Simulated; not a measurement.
System: In2Au (Fm-3m), space group Fm-3m.

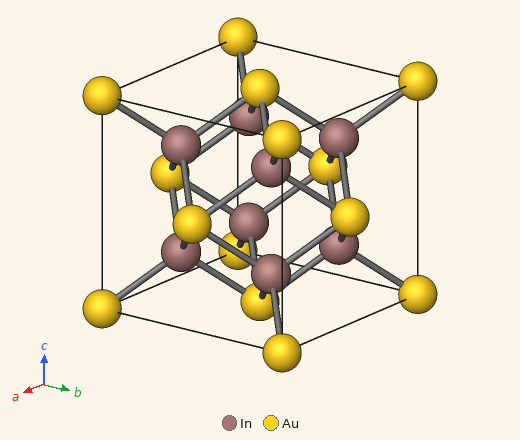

The structure (indium brown, gold yellow). Some periodic images of atoms are drawn too.

The structure is cubic, space group Fm-3m (No. 225). The conventional cell has a = 6.603 Å, b = 6.603 Å, c = 6.603 Å, α = 90.00°, β = 90.00°, γ = 90.00°. Nearest to In lie 4 Au at 2.86 Å. Nearest to Au lie 8 In at 2.86 Å. Farther neighbours are not listed.

```
In Au
1.0
     0.00000    3.30159    3.30159
     3.30159    0.00000    3.30159
     3.30159    3.30159    0.00000
In Au
2 1
Direct
  0.25000 0.25000 0.25000
  0.75000 0.75000 0.75000
  0.00000 0.00000 0.00000
```

Computed with an electronic-structure code: DFT PBEsol, scalar-relativistic, plane waves, PAW; PAW set soft_1. Settings: cutoff 420 eV, 12×12×12 k-mesh, 4×4×4 q-mesh, Methfessel-Paxton occupations, smearing width 0.2 eV, volume 1.03 of the rest volume, PAW set soft 1. With no gap, or one that is small against the smearing, the frequencies hang on the k mesh and the smearing, most of all near Kohn anomalies. The phonon runs are without spin polarisation, although the cell has an odd electron count. Spin-orbit coupling is left out, which can matter for the heavy elements here. The PAW files were made for PBE and serve the other functionals too.

Phonopy on the run's constants, 15x15x15 mesh, Gaussian sigma 2.0 cm-1. Interpolated from a 4×4×4 q mesh.

The database entry behind the starting cell differs from later determinations by our own check (0.1 to 0.3 % short, probably kX units), so it need not match the best structure at ambient conditions.

Q: Predict the partial phonon density of states against wavenumber.

The top quarter of the spectrum is 74 % motion of In, the lightest element. Distinct peaks of the partial phonon density of states (Au) stand at 51.4, 69.8 and 123.0 cm⁻¹; the one at 69.8 cm⁻¹ is strongest.

The partial phonon density of states has structure finer than the step of the table below, so its rows give means over 10 cm⁻¹, whole bins alone (the curve runs from -10 to 153 cm⁻¹). Peaks (cm⁻¹: height): Au 51.4: 0.0437, 69.8: 0.0765, 123.0: 0.0440; In 49.4: 0.0268, 72.9: 0.0818, 127.1: 0.124.

Partial phonon density of states against wavenumber; means over each step; values in 1/cm⁻¹/cell:

| wavenumber (cm⁻¹) | Au | In |
| --- | --- | --- |
| 0 | 6.5e-5 | 7.5e-5 |
| 10 | 0.00123 | 0.00138 |
| 20 | 0.00555 | 0.00566 |
| 30 | 0.0222 | 0.0177 |
| 40 | 0.0368 | 0.0254 |
| 50 | 0.0417 | 0.0260 |
| 60 | 0.0235 | 0.0142 |
| 70 | 0.0529 | 0.0572 |
| 80 | 0.00827 | 0.0697 |
| 90 | 0.0103 | 0.0737 |
| 100 | 0.00970 | 0.0545 |
| 110 | 0.0104 | 0.0340 |
| 120 | 0.0349 | 0.0810 |
| 130 | 0.0332 | 0.112 |
| 140 | 0.00910 | 0.0270 |

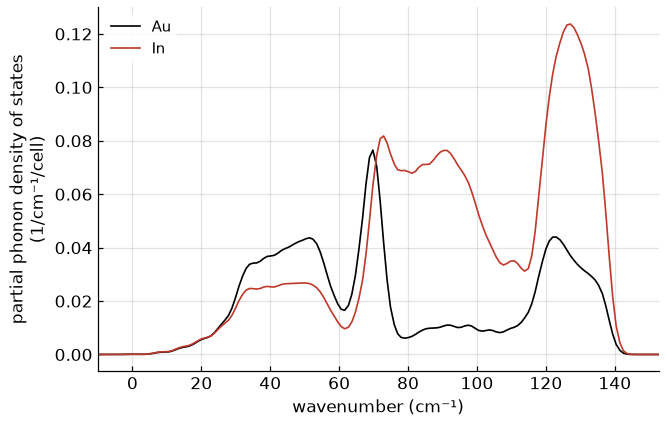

Partial phonon density of states, plotted against wavenumber.

Cost of the run (DFPT phonons, PBEsol, In2Au, 3 atoms, k-mesh 12×12×12, cutoff 420 eV, q-mesh 4×4×4): 13 min of wall time on 4 threads of Arm Neoverse V2, shared host.

[Logs are printed without paths, hosts, clocks, repeated set-up lines and the standing remarks that a program may print on its own settings, such as how far it seeks lower states.]

[Hosts, paths, dates, database ids (printed as entryN), source tags and the programs' standing remarks are cut or masked in the printed files.]
